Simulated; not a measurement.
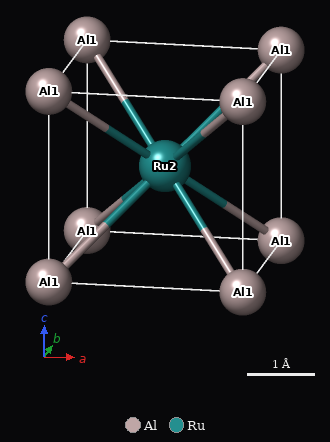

The input geometry (ball-and-stick view of the cell of the calculation, seen slightly off an axis; atoms are numbered from 1 in the order of the input). Near neighbours in the crystal (not all of them lie inside the picture): Al has 8 Ru at 2.58 Å; Ru has 8 Al at 2.58 Å.

Single-point calculation of AlRu

The run: single-point calculation of AlRu (2 atoms in the cell). Method and program: DFT, r2SCAN, plane waves, PAW, no spin polarisation.

The structure derives from a Materials Project entry. Figures and captions count atoms from 1; the log counts them from 0 in places.

## Input
```yaml
crystal:
  lattice:
    - [2.9820042519, 0.0, 0.0]
    - [0.0, 2.9820042519, 0.0]
    - [0.0, 0.0, 2.9820042519]
  atoms:
    - { symbol: Al, position: [0.0, 0.0, 0.0] }
    - { symbol: Ru, position: [0.5, 0.5, 0.5] }
basis:
  ecutwfc: "200 eV"
kpoints:
  mp_grid: { grid: [18, 18, 18] }
hamiltonian:
  xc: r2scan
scf:
  occupations: { method: gaussian, width: 0.1 }
  initial_density: { chi_scale: 0.3 }
output:
  forces: true
  eigenvalues: true
  stress: true
```

Launched with:
```bash
dft run input.yaml --threads 1 --pin off --max-ram 3072MiB --backend cpu --events-out ev --progress --plain --runs-dir out
```

## The program's output
```
Warning: basis.ecutwfc = 200 eV is below the records' recommended 500 eV, and the density's cutoff is lower with it unless basis.ecutrho_ratio is high enough to keep the records' density cutoff: compare with a run at a higher cutoff
Engine: dft, x86_64-unknown-linux-gnu
Pseudopotentials: kind: paw
Pseudopotential: Al, paw, valence charge 3, recommended cutoff 500 eV (meta_gga), Al.paw
Pseudopotential: Ru, paw, valence charge 16, recommended cutoff 500 eV (meta_gga), Ru.paw
Functional definition: r2SCAN
  parameter k0 = 0.174
  parameter k1 = 0.065
  parameter a1 = 4.9479
  exchange = r2scan_x(k0 = k0, k1 = k1, a1 = a1)
  correlation = r2scan_c
Crystal: 2 atoms, lattice volume = 26.517 Å³
Basis set: ecut = 200 eV, 171 PW (Γ), exchange–correlation on 60×60×60 points (64 copies of the dense FFT grid, shifted against one another)
Bands: 14, of which v1, the nominal top of the filled ones, is band 10 counted from 1 (9 counted from 0)
Symmetry: 48 space group operations
Space group: Pm-3m (ITA 221), of the structure as read, at distance tolerance 3.0e-5 Å
k-points: 220 of 5832
Non-local potential: Al, projectors of the file, l = 0: 2, l = 1: 2, l = 2: 1
Non-local potential: Ru, projectors of the file, l = 0: 3, l = 1: 2, l = 2: 2, l = 3: 1
PAW form: soft (Blöchl's): semilocal exchange-correlation on the pseudo side does not see the compensation charge
PAW frozen core: Al, regenerated for the run's functional (the file was generated under x = pbe(κ = 0.804, μ = 0.2195149727645171), c = pbe(β = 0.06672455060314922))
PAW frozen core: Ru, regenerated for the run's functional (the file was generated under x = pbe(κ = 0.804, μ = 0.2195149727645171), c = pbe(β = 0.06672455060314922))
PAW one-centre angular grid: Al, 302 points (default); XC on 160 Gauss nodes
PAW one-centre angular grid: Ru, 590 points (default); XC on 160 Gauss nodes
Initial density: superposition of atomic densities (chi_scale 0.3, normalization cell, long waves kept (reshape's long-wave potential 0.00 eV rms))
Initial wavefunctions: pseudopotential atomic-orbital guess
Functional: x = r2scan, c = r2scan; τ floored in thin density (d = 2e-4 eV/Å³)
SCF iter   1: F=—  HF=-6426.203617 eV  |F-HF|=—  |Δ(HF+E_count)|=         —  Δρ=2.01e-1  dr2=1.17e1  dr2_τ=9.12e-1  ethr=3.10e-3  ⟨swp⟩=5.2  Hψ=14249  notcnv=0
preconditioner: auto → none  [metal: Δε(μ)=0.005 eV  Ē_g=9.480 eV  σ=0.100 eV  W_gap=0.03  n_scr=6 (ndim 8)  ℏωp=23.9 eV  f_vac=0.000  D(μ)=1.17/eV (n_scr^D=6)  sad-step TF]
SCF iter   2: F=—  HF=-6423.306283 eV  |F-HF|=—  |Δ(HF+E_count)|=    2.90e0  Δρ=5.47e-2  dr2=5.32e-1  dr2_τ=1.24e-1  ethr=3.10e-3  ⟨swp⟩=2.3  Hψ=7926  notcnv=0  defer=53
SCF iter   3: F=—  HF=-6423.305207 eV  |F-HF|=—  |Δ(HF+E_count)|=   1.08e-3  Δρ=1.33e-2  dr2=1.70e-2  dr2_τ=2.29e-3  ethr=2.80e-3  ⟨swp⟩=2.5  Hψ=6567  notcnv=0  defer=39
SCF iter   4: F=—  HF=-6423.334774 eV  |F-HF|=—  |Δ(HF+E_count)|=   2.96e-2  Δρ=3.28e-3  dr2=3.02e-3  dr2_τ=2.46e-4  ethr=8.92e-5  ⟨swp⟩=2.0  Hψ=4670  notcnv=0  defer=39
SCF iter   5: F=—  HF=-6423.334719 eV  |F-HF|=—  |Δ(HF+E_count)|=   5.44e-5  Δρ=4.43e-4  dr2=5.91e-5  dr2_τ=5.94e-6  ethr=1.59e-5  ⟨swp⟩=2.2  Hψ=4071  notcnv=0  defer=39
SCF iter   6: F=—  HF=-6423.334713 eV  |F-HF|=—  |Δ(HF+E_count)|=   6.14e-6  Δρ=3.71e-5  dr2=1.76e-7  dr2_τ=1.43e-8  ethr=3.11e-7  ⟨swp⟩=2.2  Hψ=3946  notcnv=0  defer=39
SCF iter   7: F=-6423.334713 eV  HF=-6423.334713 eV  |F-HF|=2.73e-9  |Δ(HF+E_count)|=   1.80e-7  Δρ=5.81e-6  dr2=5.62e-9  dr2_τ=8.50e-10  ethr=5.26e-10  ⟨swp⟩=5.5  Hψ=12561  notcnv=0
SCF 1 converged in 7 iterations: F = -6423.334713 eV  dr2 = 5.62e-9
  greatest PAW one-centre occupation: 1.084 electrons in one spin orbital (limit 2), on the Ru atom at site 1 (counted from 0), in its partial waves of l = 1
```

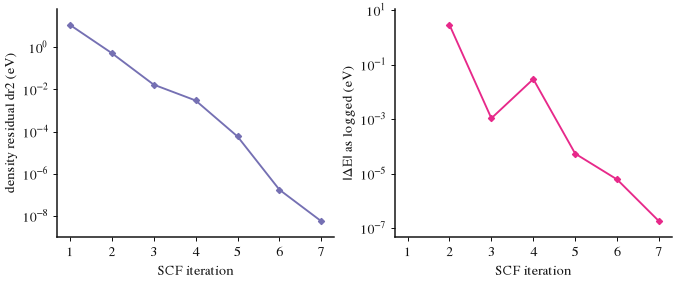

Convergence of the self-consistent field: density residual dr2 and size of the energy change against the SCF iteration. The residual falls at every step.

```
SCF converged after 7 iterations
Free energy (F): -6423.334713 eV
Harris-Foulkes:  -6423.334713 eV  (|F-HF|=2.73e-9)
Internal energy: -6423.326883 eV  (E = F + TS)
E sigma→0 (E₀):  -6423.330798 eV
Entropy (-TS):   -0.007830 eV (-3.915 meV/atom)
Fermi energy:    16.330108 eV
--- Per-component energies (eV) ---
  E_band       = -141.537292
  E_kinetic    = 565.139492
  E_local      = -1755.021902  (includes V_loc(G=0)·N_el)
  E_nonlocal   = 320.863027
  E_hartree    = 618.440360
  E_xc         = -228.221283
  E_vxc        = -309.030505  (∫ρ·V_xc dr)
  E_paw        = -3942.906983  (= ΣΔE_a)
  E_vpaw       = -221.292657  (= ΣTr[D̂ρ^β])
  E_aug_tail   = -0.005641  (compensation charges beyond the density's cutoff)
  E_vtau       = 20.933482  (kinetic-family band-sum trace: ∫τ·v_τ [+ j·A + Jᵃ·Aᵃ] dr)
  E_ewald      = -2001.242890
  E_core_change = -0.371064  (= ΣΔE_core)
  E_smearing   = -0.007830  (= −TS)
  E_closure    = -0.000000  (closes the sum)
  Σ components = -6423.334713   (vs F -6423.334713, Δ=0.00e0)
--- Forces (eV/Å), atoms counted from 1 ---
  atom   1  Al    -0.00000000     0.00000000     0.00000000
  atom   2  Ru     0.00000000    -0.00000000     0.00000000
  max |Σ_I F_I| component: 4.78e-29 eV/Å
--- Stress (GPa, compression-positive) ---
        9.190568      -0.000000       0.000000
       -0.000000       9.190568       0.000000
        0.000000       0.000000       9.190568
  P = ⅓ Tr σ = 9.1906 GPa (91.906 kbar)
--- Band table (eV; the first three rows and the last of 220) ---
  k-point 0: bands = ["-59.5783", "-27.9282", "-27.9282", "-27.9282", "5.9971", "12.2998", "12.2998", "16.5659", "16.5659", "16.5659", "23.0430", "23.0430", "23.0430", "27.5790"]
  k-point 1: bands = ["-59.5779", "-27.9921", "-27.9910", "-27.9910", "6.0611", "12.3223", "12.3239", "16.3384", "16.3384", "16.4048", "22.6868", "23.1639", "23.1639", "27.4485"]
  k-point 2: bands = ["-59.5765", "-27.9975", "-27.9867", "-27.9867", "6.2512", "12.3802", "12.3945", "16.1464", "16.1464", "16.4171", "21.8685", "23.5055", "23.5055", "27.0863"]
  k-point 219: bands = ["-59.5302", "-27.9962", "-27.9962", "-27.9962", "11.3489", "11.3489", "11.3489", "18.6020", "18.6020", "19.4948", "20.7321", "20.7321", "20.7321", "25.4394"]
```

## Summary

| quantity | value |
| --- | --- |
| outcome | converged |
| space group (tolerance 0.01 Å) | Pm-3m (221) |
| electrons treated | 19 |
| free energy | −6423.3347 eV |
| Fermi energy | 16.330 eV |
| gap on the k-point mesh | none (metallic) |
| pressure | 9.19 GPa |
| largest force (length of the vector) | under 0.001 eV/Å |
| hardware | 1 thread of Intel Xeon @ 2.50GHz (Skylake/Cascade Lake), 192 GiB of memory available, shared host |
| wall time | 4.2 s |
| peak memory | 0.34 GiB |

Settings chosen away from the usual ones: basis.ecutwfc set to 200 eV (from 500); scf.initial_density.chi_scale set to 0.3. These settings are looser than, or depart from, a standard set-up, so the numbers are not reference values for this system. The program warns: the cutoff is below the recommended one.
